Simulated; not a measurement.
# Bands of ZnCl₂ along high-symmetry lines

A single layer of ZnCl₂ with a hexagonal cell, 2.7 Å from its lowest to its highest nuclei, with a = 3.605 Å in the plane. These bands were taken from a PBE calculation by the program (a plane-wave cutoff of 420 eV and 9 × 9 × 1 k-points). Zero is the top of the valence band.

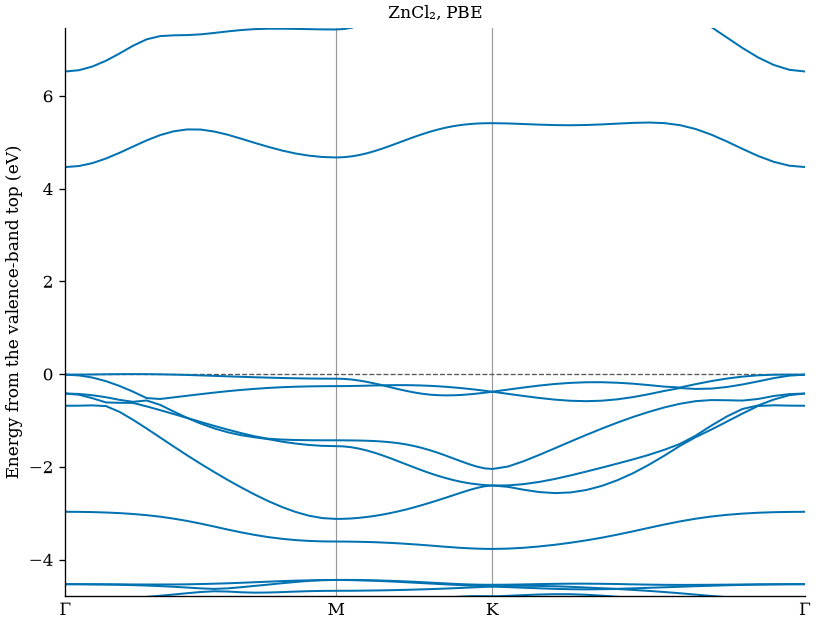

**Where on the path is the highest filled state?** Between Γ and M (about 25 % of the way from Γ). Another maximum, between Γ and K (about 5 % of the way from Γ), lies only 11 meV lower.

**Where is the bottom of the conduction band?** At Γ.

**Is the gap on this path direct, and how large is it?** Indirect, 4.47 eV; the smallest vertical gap is 4.48 eV.

PBE as a rule gives too small a gap, so the measured one is probably larger.

Measured cost: 1.9 s on 4 threads of Intel Xeon Platinum 8488C (Sapphire Rapids), shared host (SCF and bands, PBE, ZnCl2, 3 atoms, k-mesh 9×9×1, cutoff 420 eV).
